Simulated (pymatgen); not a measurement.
# How thermal motion changes the powder pattern of MgH₈Cl₂O₁₂

MgH₈Cl₂O₁₂ (space group C2/m, No. 12), with a = 11.480 Å, b = 8.002 Å, c = 5.936 Å and β = 112.3°. The lines were computed for Cu Kα radiation (1.5418 Å) by kinematic theory, once with the atoms at rest and then with B factors that average 1.54 Å², 3.07 Å² and 6.14 Å². Each pattern is scaled to its strongest line; the right panel compares each line with its height for atoms at rest, relative to the line at the lowest angle.

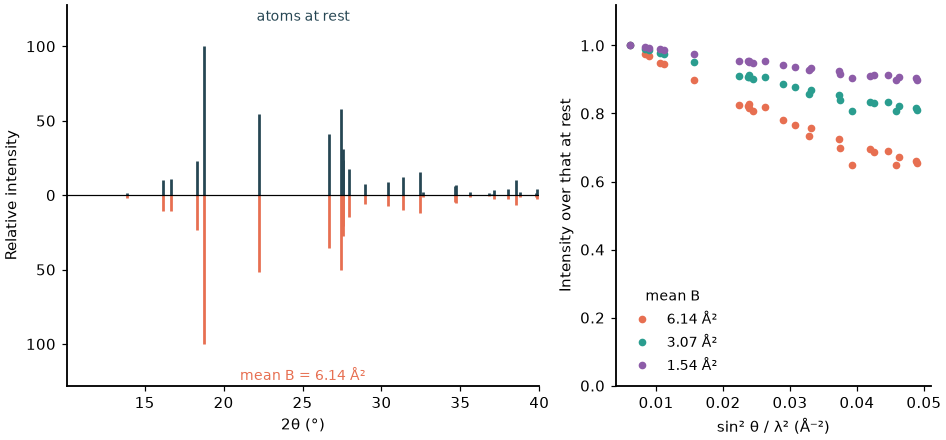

Thermal motion leaves every line where it is and weakens it by exp(−2B sin² θ/λ²), the more the higher the angle. (131) at 39.87°, the line at the highest angle that all runs share, keeps 65 % of its intensity when B averages 6.14 Å², measured against (110) at 13.86°. The formula with that mean B gives 59 %. The difference comes from the atoms' unlike B factors, which weigh differently in each line.

What the underlying runs cost (pymatgen, X-ray powder pattern, MgH8Cl2O12): 4 runs, 2.8 to 2.9 s each, on 1 thread of Arm Neoverse N1, shared host.
